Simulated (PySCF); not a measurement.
# C₆H₄ClNO₂: NMR shifts in gas and solvents

Aim: compute the NMR shifts of C₆H₄ClNO₂ (`O=[N+]([O-])c1ccc(Cl)cc1`), and see what a dielectric continuum does where one was used.

Computed with PySCF 2.14.0, with density-fitted response routines of our own, on a single molecule, in the gas phase or a continuum. Atoms are numbered from 0 throughout.

**What was measured.**

Viesser, Ducati, Tormena, Autschbach, PCCP 2018 (ESI) reports, for a solution: 13C shift of C6 in CDCl3 against TMS 141.6 ppm.

The results are compared with them further down.

## (1) Starting geometry

14 atoms, charge 0, multiplicity 1; geometry from: GFN2-xTB. The atoms were then displaced at random by about 0.01 Å, so the start is not that level's minimum.

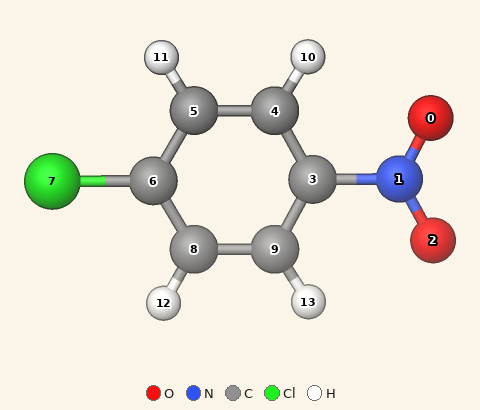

As it starts; oxygen red, nitrogen blue, carbon grey, chlorine green, hydrogen white, atoms numbered.

## (2) Geometry optimisation at PBE0-D3(BJ)/def2-TZVP

The job: settings as JSON, then the geometry in Å.

```
{"job": {"xc": "PBE0", "basis": "def2-TZVP", "d3": "d3bj", "grid": 2, "shake": 0.01, "kind": "geom"}, "charge": 0, "multiplicity": 1}
O     -2.910940     0.946250     0.312820
N     -2.353920    -0.072680     0.089050
O     -2.905880    -1.142970    -0.089460
C     -0.874690    -0.024010     0.029700
C     -0.253940     1.177070     0.217330
C      1.122970     1.228730     0.171070
C      1.845490     0.051300    -0.074250
Cl     3.567720     0.108960    -0.147500
C      1.176800    -1.151810    -0.248270
C     -0.202210    -1.199240    -0.204490
H     -0.839260     2.071190     0.428300
H      1.659860     2.153470     0.328350
H      1.717190    -2.044360    -0.466240
H     -0.756340    -2.116980    -0.354190
```

Launch:

```console
OMP_NUM_THREADS=2 python probes_run.py task.json out
```

One launch serves the whole session: the jobs run in the order shown.

Log:

```text
step   0  E = -895.90969131  max force = 0.036591
step   1  E = -895.91068006  max force = 0.007913
step   2  E = -895.91150308  max force = 0.012278
step   3  E = -895.91198963  max force = 0.003563
step   4  E = -895.91201708  max force = 0.004476
step   5  E = -895.91218025  max force = 0.001858
step   6  E = -895.91217341  max force = 0.002484
step   7  E = -895.91222693  max force = 0.000837
step   8  E = -895.91225420  max force = 0.000404
step   9  E = -895.91227900  max force = 0.000682
step  10  E = -895.91231354  max force = 0.000474
step  11  E = -895.91233852  max force = 0.000541
step  12  E = -895.91234404  max force = 0.000511
step  13  E = -895.91234732  max force = 0.000053
optimisation converged
```

It took 19 min on 2 threads of AMD EPYC, shared host; peak memory 2.7 GiB.

Along the way:

```tsv
step	energy from step 0 (eV)	largest force component (eV/Å)
0	0.0000	1.8816
1	-0.0269	0.4069
2	-0.0493	0.6314
3	-0.0625	0.1832
4	-0.0633	0.2302
5	-0.0677	0.0955
6	-0.0675	0.1277
7	-0.0690	0.0430
8	-0.0697	0.0208
9	-0.0704	0.0351
10	-0.0714	0.0244
11	-0.0720	0.0278
12	-0.0722	0.0263
13	-0.0723	0.0027
```

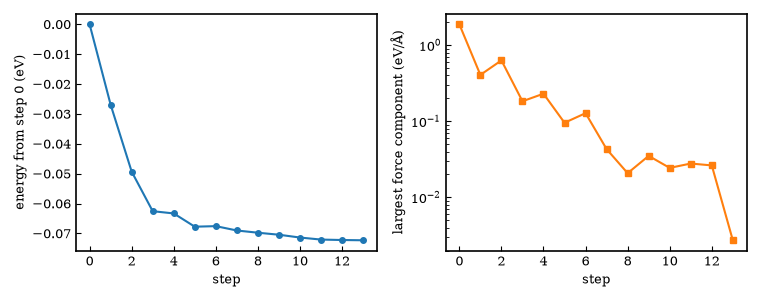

Energy and largest force along the relaxation.

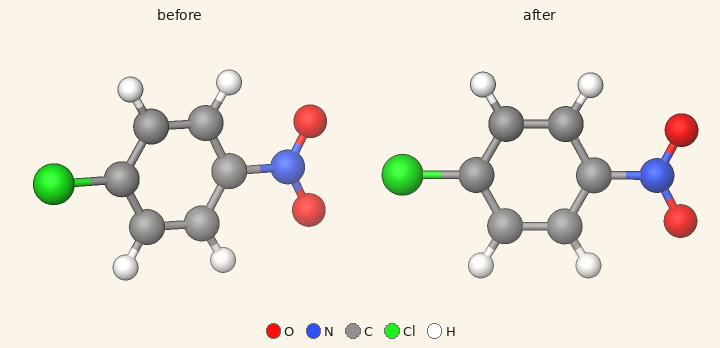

Before and after, at one scale.

Distances of close pairs at the start and the end, largest changes first:

```tsv
bond	before (Å)	after (Å)	change (Å)
O0–N1	1.183	1.212	+0.029
C3–C4	1.365	1.384	+0.019
N1–C3	1.481	1.464	-0.017
C8–H12	1.066	1.082	+0.016
C5–C6	1.403	1.389	-0.014
C3–C9	1.374	1.384	+0.010
C4–H10	1.089	1.081	-0.008
N1–O2	1.217	1.212	-0.005
```

The final coordinates are the input of the step that follows.

```tsv
at the end point	value
point group (found at 0.08 Å tolerance)	C2v
rotational constants (GHz, main isotopes)	4.019, 0.577, 0.504
dipole moment (D)	3.19
```

## (3) Shielding tensors: PBE0/pcSseg-2

The job: settings as JSON, then the geometry in Å.

```
{"job": {"kind": "nmr", "xc": "PBE0", "basis": "pcSseg-2"}, "charge": 0, "multiplicity": 1}
O     -2.801420     1.209385    -0.657370
N     -2.248171     0.135096    -0.749925
O     -2.754154    -0.872767    -1.193762
C     -0.860888     0.047945    -0.290186
C     -0.250695     1.180824     0.219231
C      1.059056     1.098037     0.653120
C      1.728895    -0.115399     0.568101
Cl     3.358735    -0.217986     1.108183
C      1.109141    -1.247530     0.055683
C     -0.200509    -1.165033    -0.378529
H     -0.804560     2.108111     0.269733
H      1.563999     1.965855     1.056240
H      1.652485    -2.181482    -0.000048
H     -0.716177    -2.024825    -0.783521
```

Level: GIAO PBE0/pcSseg-2 NMR shielding, non-relativistic, gas phase.

Log:

```text
coarse grid: 13856 points
cycle   1  E = -895.6536450130  dE =  2.305e+00  |g| = 1.179e+00  |ddm| = 3.157e+00
cycle   2  E = -895.1191316047  dE =  5.345e-01  |g| = 2.188e+00  |ddm| = 2.413e+00
cycle   3  E = -895.8964602433  dE = -7.773e-01  |g| = 1.278e-01  |ddm| = 1.613e+00
cycle   4  E = -895.8964751192  dE = -1.488e-05  |g| = 1.236e-01  |ddm| = 2.161e-01
cycle   5  E = -895.9002671723  dE = -3.792e-03  |g| = 2.721e-02  |ddm| = 1.192e-01
cycle   6  E = -895.9004470335  dE = -1.799e-04  |g| = 6.660e-03  |ddm| = 3.777e-02
cycle   7  E = -895.9004565743  dE = -9.541e-06  |g| = 2.150e-03  |ddm| = 1.160e-02
final grid: 133896 points
cycle   8  E = -895.9029265806  dE = -8.571e-05  |g| = 1.308e-02  |ddm| = 8.544e-02
cycle   9  E = -895.9028643381  dE =  6.224e-05  |g| = 2.236e-02  |ddm| = 2.952e-02
cycle  10  E = -895.9029586135  dE = -9.428e-05  |g| = 2.887e-03  |ddm| = 1.964e-02
cycle  11  E = -895.9029597188  dE = -1.105e-06  |g| = 1.607e-03  |ddm| = 2.957e-03
cycle  12  E = -895.9029601795  dE = -4.607e-07  |g| = 3.816e-04  |ddm| = 1.364e-03
cycle  13  E = -895.9029602076  dE = -2.812e-08  |g| = 8.898e-05  |ddm| = 3.259e-04
cycle  14  E = -895.9029602088  dE = -1.245e-09  |g| = 4.208e-05  |ddm| = 1.453e-04
cycle  15  E = -895.9029602092  dE = -4.031e-10  |g| = 9.950e-06  |ddm| = 4.781e-05
converged SCF energy = -895.9029602092

GIAO shielding tensors (ppm)
atom      isotropic    diamagn.    paramagn.     s11        s22        s33       span
  0 O     -287.598     395.800    -683.398   -636.218   -425.349    198.774    834.992
  1 N     -138.114     305.841    -443.955   -283.439   -181.328     50.426    333.865
  2 O     -287.615     395.766    -683.380   -636.202   -425.361    198.718    834.920
  3 C       30.722     258.372    -227.650    -48.461     32.356    108.270    156.731
  4 C       50.539     256.466    -205.926    -44.701     19.458    176.861    221.562
  5 C       47.276     254.757    -207.481    -50.592     35.824    156.596    207.188
  6 C       27.588     251.952    -224.364    -76.757     34.335    125.186    201.943
  7 Cl     680.676    1144.714    -464.037    491.828    590.535    959.666    467.838
  8 C       47.277     254.741    -207.465    -50.590     35.816    156.604    207.194
  9 C       50.516     256.456    -205.940    -44.739     19.442    176.845    221.584
 10 H       22.776      31.805      -9.029     18.953     22.670     26.706      7.753
 11 H       23.778      30.629      -6.852     19.580     22.791     28.963      9.384
 12 H       23.778      30.604      -6.826     19.580     22.791     28.962      9.382
 13 H       22.773      31.780      -9.006     18.948     22.665     26.706      7.758
```

Wall time 2.9 min (2 threads of AMD EPYC, shared host); peak memory 2.9 GiB.

The references, computed at this level on geometries of the same kind, shield at (ppm): 1H TMS 31.52, 13C TMS 186.0, 15N NH3 263.8, 17O H2O 329.5, 35Cl HCl 946. Their shielding less the atom's gives the shift. The references are single molecules in the gas phase, so shifts against H2O, NH3, PH3, H3PO4 or CFCl3 are not on the usual liquid scales and can be off by tens of ppm. Atoms listed in one row are averaged.

```tsv
atoms	environment	σ (ppm)	δ (ppm)	measured
C6	aromatic carbon bearing chlorine	27.6	158.4	141.6
C3	aromatic carbon bearing nitrogen	30.7	155.3	–
C5, C8	aromatic CH	47.3	138.8	–
C4, C9	aromatic CH	50.5	135.5	–
H10, H13	hydrogen on an aromatic CH	22.77	8.75	–
H11, H12	hydrogen on an aromatic CH	23.78	7.75	–
O0, O2	oxygen bonded to N	-287.6	617.1	–
N1	nitro nitrogen	-138.1	401.9	–
Cl7	chlorine bonded to C	681	265	–
```

Measured data from: solution, CDCl3; Viesser, Ducati, Tormena, Autschbach, PCCP 2018 (ESI), against TMS.

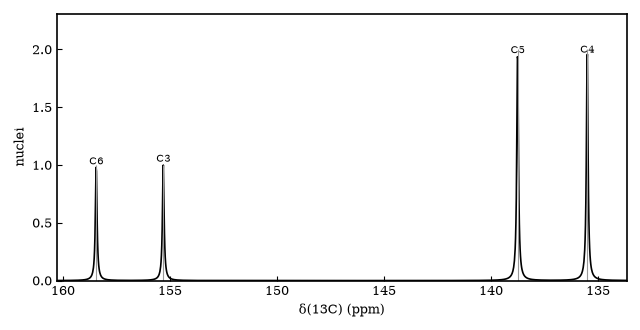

13C lines at the computed shifts, without couplings. Lines are broadened to a width of 0.09 ppm (Lorentzian).

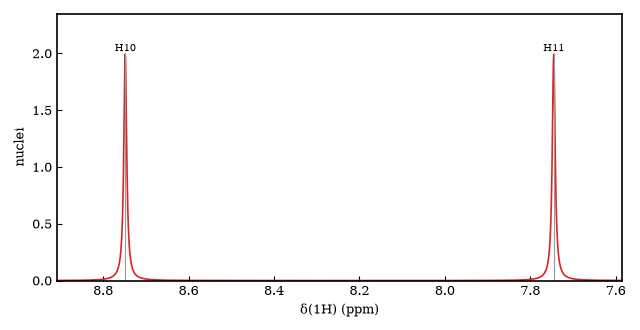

1H lines at the computed shifts, without couplings. Lines are broadened to a width of 0.01 ppm (Lorentzian).

Charges from the same density, by scheme (e):

```tsv
atoms	Mulliken	IAO	Hirshfeld	ESP fit
O0, O2	-0.34	-0.39	-0.18	-0.41
N1	0.45	0.58	0.23	0.63
C3	0.01	0.02	0.02	0.30
C4, C9	0.01	-0.13	-0.03	-0.40
C5, C8	-0.03	-0.16	-0.05	0.13
C6	0.14	0.01	0.03	-0.17
Cl7	-0.11	0.00	0.00	-0.04
```

ESP fit charges:

O0 -0.41; N1 0.63; O2 -0.41; C3 0.30; C4 -0.39; C5 0.12; C6 -0.17; Cl7 -0.04; C8 0.14; C9 -0.41; H10 0.21; H11 0.11; H12 0.10; H13 0.22

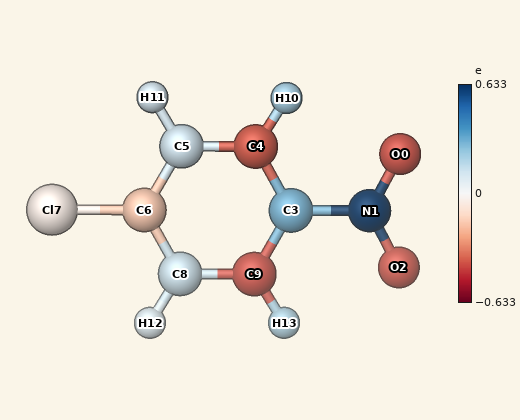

ESP fit charges, as colours on the atoms.

Mayer bond orders: O0–N1 1.56, N1–O2 1.56, N1–C3 0.98, C3–C4 1.40, C4–C5 1.39, C5–C6 1.38, C6–Cl7 1.04, C6–C8 1.38, C8–C9 1.39, C9–C3 1.40.

Ring of atoms C3, C4, C5, C6, C8, C9: NICS(0) -9.4, NICS(1) -9.7, NICS(1)zz -25.9 ppm (means of both faces).

## (4) Shielding tensors: KT3/pcSseg-2

Settings changed since step 3:

```diff
@@ -1,2 +1,2 @@
-{"job": {"kind": "nmr", "xc": "PBE0", "basis": "pcSseg-2"}, "charge": 0, "multiplicity": 1}
+{"job": {"kind": "nmr", "xc": "KT3", "basis": "pcSseg-2", "pop": false}, "charge": 0, "multiplicity": 1}
 O     -2.801420     1.209385    -0.657370
```

Method: GIAO KT3/pcSseg-2 NMR shielding, non-relativistic, gas phase.

Log:

```text
coarse grid: 13856 points
cycle   1  E = -905.9106983783  dE =  2.018e+00  |g| = 1.281e+00  |ddm| = 4.271e+00
cycle   2  E = -904.8531445464  dE =  1.058e+00  |g| = 2.766e+00  |ddm| = 3.371e+00
cycle   3  E = -906.1860236596  dE = -1.333e+00  |g| = 2.715e-01  |ddm| = 2.598e+00
cycle   4  E = -906.1891169035  dE = -3.093e-03  |g| = 2.418e-01  |ddm| = 4.098e-01
cycle   5  E = -906.2034661482  dE = -1.435e-02  |g| = 8.441e-02  |ddm| = 2.480e-01
cycle   6  E = -906.2053923338  dE = -1.926e-03  |g| = 2.294e-02  |ddm| = 1.225e-01
cycle   7  E = -906.2055015604  dE = -1.092e-04  |g| = 8.851e-03  |ddm| = 3.660e-02
cycle   8  E = -906.2055031752  dE = -1.615e-06  |g| = 8.572e-03  |ddm| = 1.116e-02
cycle   9  E = -906.2055181915  dE = -1.502e-05  |g| = 1.124e-03  |ddm| = 6.665e-03
cycle  10  E = -906.2055184280  dE = -2.365e-07  |g| = 4.475e-04  |ddm| = 1.536e-03
final grid: 133896 points
cycle  11  E = -906.2260799830  dE = -6.477e-04  |g| = 2.518e-02  |ddm| = 5.234e-01
cycle  12  E = -906.2259441887  dE =  1.358e-04  |g| = 3.280e-02  |ddm| = 5.576e-02
cycle  13  E = -906.2261424214  dE = -1.982e-04  |g| = 9.714e-03  |ddm| = 4.320e-02
cycle  14  E = -906.2261571028  dE = -1.468e-05  |g| = 3.018e-03  |ddm| = 7.708e-03
cycle  15  E = -906.2261592356  dE = -2.133e-06  |g| = 1.001e-03  |ddm| = 4.534e-03
cycle  16  E = -906.2261594002  dE = -1.646e-07  |g| = 5.783e-04  |ddm| = 9.687e-04
cycle  17  E = -906.2261594579  dE = -5.774e-08  |g| = 2.326e-04  |ddm| = 6.404e-04
cycle  18  E = -906.2261594694  dE = -1.142e-08  |g| = 7.838e-05  |ddm| = 2.299e-04
cycle  19  E = -906.2261594709  dE = -1.575e-09  |g| = 1.965e-05  |ddm| = 1.545e-04
cycle  20  E = -906.2261594710  dE = -1.050e-10  |g| = 2.787e-06  |ddm| = 1.805e-05
converged SCF energy = -906.2261594710

GIAO shielding tensors (ppm)
atom      isotropic    diamagn.    paramagn.     s11        s22        s33       span
  0 O     -243.737     396.489    -640.226   -553.016   -365.385    187.190    740.206
  1 N     -105.041     304.633    -409.673   -230.470   -126.758     42.106    272.576
  2 O     -243.756     396.450    -640.206   -553.012   -365.396    187.142    740.154
  3 C       38.927     265.780    -226.853    -30.568     39.113    108.235    138.803
  4 C       59.914     260.115    -200.201    -25.968     34.378    171.332    197.301
  5 C       55.649     257.209    -201.560    -33.063     48.867    151.143    184.206
  6 C       36.268     259.580    -223.312    -54.372     44.087    119.090    173.462
  7 Cl     672.045    1146.326    -474.281    489.924    587.082    939.127    449.203
  8 C       55.650     257.182    -201.532    -33.061     48.861    151.151    184.212
  9 C       59.892     260.100    -200.208    -26.003     34.364    171.315    197.318
 10 H       23.246      31.254      -8.008     19.609     23.285     26.845      7.236
 11 H       24.182      29.250      -5.068     20.176     23.438     28.931      8.755
 12 H       24.182      29.210      -5.028     20.177     23.438     28.930      8.753
 13 H       23.243      31.215      -7.972     19.604     23.281     26.845      7.241
```

Run time: 2.9 min. Hardware: 2 threads of AMD EPYC, shared host; peak memory 3 GiB.

This run: δ C6 147.0, C3 144.3, C5 127.6, C4 123.3, H10 8.39, H11 7.45 ppm (means over like atoms).

## (5) Nuclear shieldings: wB97X-D/pcSseg-2

Settings changed since step 4:

```diff
@@ -1,2 +1,2 @@
-{"job": {"kind": "nmr", "xc": "KT3", "basis": "pcSseg-2", "pop": false}, "charge": 0, "multiplicity": 1}
+{"job": {"kind": "nmr", "xc": "wB97X-D", "basis": "pcSseg-2", "pop": false}, "charge": 0, "multiplicity": 1}
 O     -2.801420     1.209385    -0.657370
```

Method: GIAO wB97X-D/pcSseg-2 NMR shielding, non-relativistic, gas phase.

Log:

```text
coarse grid: 13856 points
cycle   1  E = -896.0774887232  dE =  2.658e+00  |g| = 1.274e+00  |ddm| = 3.073e+00
cycle   2  E = -895.8149706040  dE =  2.625e-01  |g| = 1.895e+00  |ddm| = 2.334e+00
cycle   3  E = -896.3759534563  dE = -5.610e-01  |g| = 8.901e-02  |ddm| = 1.308e+00
cycle   4  E = -896.3768994959  dE = -9.460e-04  |g| = 6.741e-02  |ddm| = 2.066e-01
cycle   5  E = -896.3779704059  dE = -1.071e-03  |g| = 1.650e-02  |ddm| = 8.486e-02
cycle   6  E = -896.3780539574  dE = -8.355e-05  |g| = 4.252e-03  |ddm| = 3.904e-02
cycle   7  E = -896.3780630685  dE = -9.111e-06  |g| = 1.721e-03  |ddm| = 1.384e-02
final grid: 133896 points
cycle   8  E = -896.3817555946  dE = -3.125e-04  |g| = 7.356e-03  |ddm| = 1.258e-01
cycle   9  E = -896.3817571112  dE = -1.517e-06  |g| = 7.553e-03  |ddm| = 1.675e-02
cycle  10  E = -896.3817682082  dE = -1.110e-05  |g| = 1.837e-03  |ddm| = 7.983e-03
cycle  11  E = -896.3817686158  dE = -4.077e-07  |g| = 1.113e-03  |ddm| = 2.057e-03
cycle  12  E = -896.3817688321  dE = -2.163e-07  |g| = 2.859e-04  |ddm| = 1.034e-03
cycle  13  E = -896.3817688482  dE = -1.612e-08  |g| = 8.462e-05  |ddm| = 3.470e-04
cycle  14  E = -896.3817688510  dE = -2.708e-09  |g| = 3.425e-05  |ddm| = 1.732e-04
cycle  15  E = -896.3817688515  dE = -5.525e-10  |g| = 1.692e-05  |ddm| = 8.491e-05
converged SCF energy = -896.3817688515

GIAO shielding tensors (ppm)
atom      isotropic    diamagn.    paramagn.     s11        s22        s33       span
  0 O     -296.569     394.804    -691.372   -648.602   -437.959    196.855    845.456
  1 N     -146.604     306.619    -453.223   -297.037   -193.013     50.238    347.274
  2 O     -296.556     394.770    -691.326   -648.509   -437.960    196.802    845.311
  3 C       28.892     257.950    -229.058    -53.114     33.269    106.520    159.634
  4 C       48.996     254.436    -205.440    -48.328     18.079    177.237    225.564
  5 C       46.040     253.477    -207.436    -54.205     35.265    157.061    211.266
  6 C       26.425     250.894    -224.469    -82.068     34.644    126.700    208.768
  7 Cl     691.883    1144.952    -453.069    502.381    586.378    986.888    484.507
  8 C       46.034     253.466    -207.433    -54.220     35.257    157.065    211.285
  9 C       48.975     254.412    -205.437    -48.355     18.066    177.215    225.570
 10 H       22.851      31.707      -8.856     19.009     22.762     26.783      7.774
 11 H       23.853      30.778      -6.925     19.653     22.840     29.067      9.415
 12 H       23.853      30.755      -6.902     19.654     22.840     29.066      9.412
 13 H       22.849      31.680      -8.831     19.005     22.758     26.784      7.779
```

Run time: 3.4 min. Hardware: 2 threads of AMD EPYC, shared host; peak memory 3.5 GiB.

Key values: δ C6 159.9, C3 157.4, C5 140.3, C4 137.3, H10 8.78, H11 7.78 ppm (means over like atoms).

## (6) Nuclear shieldings: B97-2/pcSseg-2

Settings changed since step 5:

```diff
@@ -1,2 +1,2 @@
-{"job": {"kind": "nmr", "xc": "wB97X-D", "basis": "pcSseg-2", "pop": false}, "charge": 0, "multiplicity": 1}
+{"job": {"kind": "nmr", "xc": "B97-2", "basis": "pcSseg-2", "pop": false}, "charge": 0, "multiplicity": 1}
 O     -2.801420     1.209385    -0.657370
```

Method: GIAO B97-2/pcSseg-2 NMR shielding, non-relativistic, gas phase.

Log:

```text
coarse grid: 13856 points
cycle   1  E = -896.1654095790  dE =  2.248e+00  |g| = 1.200e+00  |ddm| = 3.149e+00
cycle   2  E = -895.5711567719  dE =  5.943e-01  |g| = 2.263e+00  |ddm| = 2.534e+00
cycle   3  E = -896.4163016301  dE = -8.451e-01  |g| = 1.437e-01  |ddm| = 1.726e+00
cycle   4  E = -896.4166548029  dE = -3.532e-04  |g| = 1.342e-01  |ddm| = 2.291e-01
cycle   5  E = -896.4211340158  dE = -4.479e-03  |g| = 3.342e-02  |ddm| = 1.313e-01
cycle   6  E = -896.4214116904  dE = -2.777e-04  |g| = 7.499e-03  |ddm| = 4.569e-02
cycle   7  E = -896.4214234357  dE = -1.175e-05  |g| = 2.436e-03  |ddm| = 1.321e-02
cycle   8  E = -896.4214243100  dE = -8.743e-07  |g| = 1.305e-03  |ddm| = 3.403e-03
final grid: 133896 points
cycle   9  E = -896.4191870984  dE = -1.352e-04  |g| = 7.907e-03  |ddm| = 1.309e-01
cycle  10  E = -896.4191666897  dE =  2.041e-05  |g| = 1.229e-02  |ddm| = 1.564e-02
cycle  11  E = -896.4191890793  dE = -2.239e-05  |g| = 5.494e-03  |ddm| = 1.150e-02
cycle  12  E = -896.4191945906  dE = -5.511e-06  |g| = 9.511e-04  |ddm| = 4.223e-03
cycle  13  E = -896.4191947489  dE = -1.582e-07  |g| = 3.136e-04  |ddm| = 9.047e-04
cycle  14  E = -896.4191947644  dE = -1.558e-08  |g| = 7.718e-05  |ddm| = 3.459e-04
cycle  15  E = -896.4191947657  dE = -1.310e-09  |g| = 3.107e-05  |ddm| = 9.345e-05
cycle  16  E = -896.4191947659  dE = -2.103e-10  |g| = 1.062e-05  |ddm| = 3.570e-05
converged SCF energy = -896.4191947659

GIAO shielding tensors (ppm)
atom      isotropic    diamagn.    paramagn.     s11        s22        s33       span
  0 O     -279.179     396.039    -675.218   -622.423   -413.598    198.484    820.906
  1 N     -131.904     306.220    -438.124   -272.917   -172.360     49.566    322.483
  2 O     -279.195     396.006    -675.201   -622.408   -413.609    198.432    820.840
  3 C       32.645     259.381    -226.736    -43.873     33.437    108.370    152.243
  4 C       52.700     256.949    -204.249    -40.394     22.827    175.667    216.061
  5 C       49.523     255.143    -205.620    -46.229     38.969    155.828    202.056
  6 C       29.735     252.246    -222.510    -71.253     36.447    124.012    195.265
  7 Cl     682.353    1145.169    -462.816    494.140    593.536    959.384    465.243
  8 C       49.524     255.123    -205.599    -46.227     38.962    155.837    202.065
  9 C       52.676     256.938    -204.262    -40.431     22.810    175.650    216.080
 10 H       22.963      31.926      -8.963     19.165     22.893     26.831      7.666
 11 H       23.959      30.676      -6.716     19.789     23.020     29.069      9.281
 12 H       23.959      30.648      -6.689     19.790     23.020     29.068      9.278
 13 H       22.960      31.898      -8.938     19.160     22.889     26.831      7.671
```

It took 2.6 min on 2 threads of AMD EPYC, shared host; peak memory 3 GiB.

This run: δ C6 155.6, C3 152.7, C5 135.9, C4 132.7, H10 8.67, H11 7.68 ppm (means over like atoms).

(Part 1 of 2 ends here.)
